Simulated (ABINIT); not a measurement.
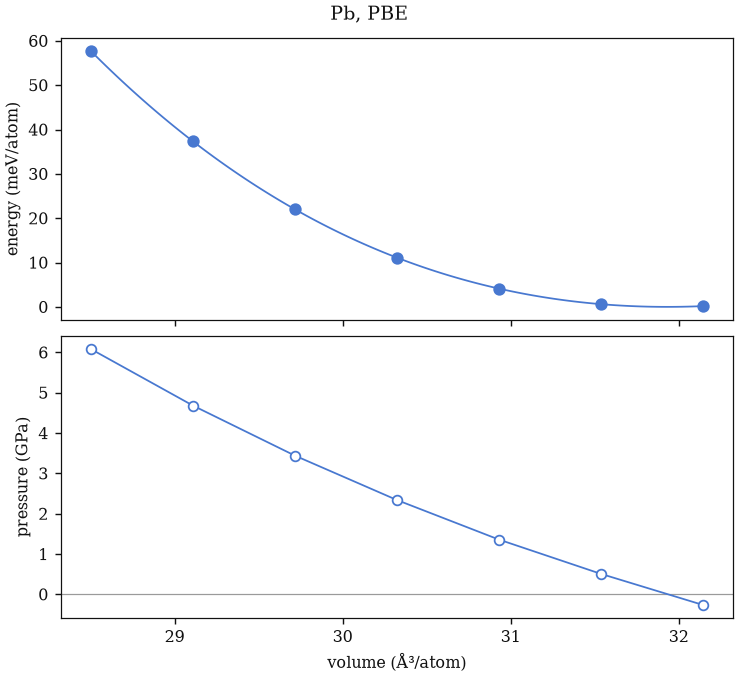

Calculation (ABINIT 10.8.3): plane-wave DFT, no spin polarisation; energies at scaled volumes of the given cell, shape and fractions fixed, counted from the fit's minimum, third-order Birch-Murnaghan fit. Level: PBE.

- k mesh: 9×9×9
- occupations: Fermi–Dirac
- smearing width: 0.05 eV
- potentials: JTH PAW PBE v2.0
- wave cutoff: 598.7 eV
- program settings: ecut fine grid 1197.3 eV

Cell as given: a = 3.500 Å, b = 3.500 Å, c = 3.500 Å, α = 60.00°, β = 60.00°, γ = 60.00°; 1 atom.

Energy and pressure against volume for Pb, space group Fm-3m (No. 225).

A third-order Birch–Murnaghan fit gives V0 = 31.93 Å³/atom, B0 = 39.3 GPa and B′ = 5.5. The energy falls from 57.66 meV/atom at volume 28.50 Å³/atom to 0.17 meV/atom at 32.14 Å³/atom. The pressure falls from 6.08 GPa at volume 28.50 Å³/atom to −0.26 GPa at 32.14 Å³/atom, and changes sign near 31.94 Å³/atom.

Keep in mind: pressures at fixed basis lie under the slope of the energies; spin-orbit coupling left out, heavy elements.

The PBE equation of state behind this took 77 s on one thread of Arm Neoverse V1. The command was `abinit run.abi > log 2>&1`. The host was shared with other jobs.
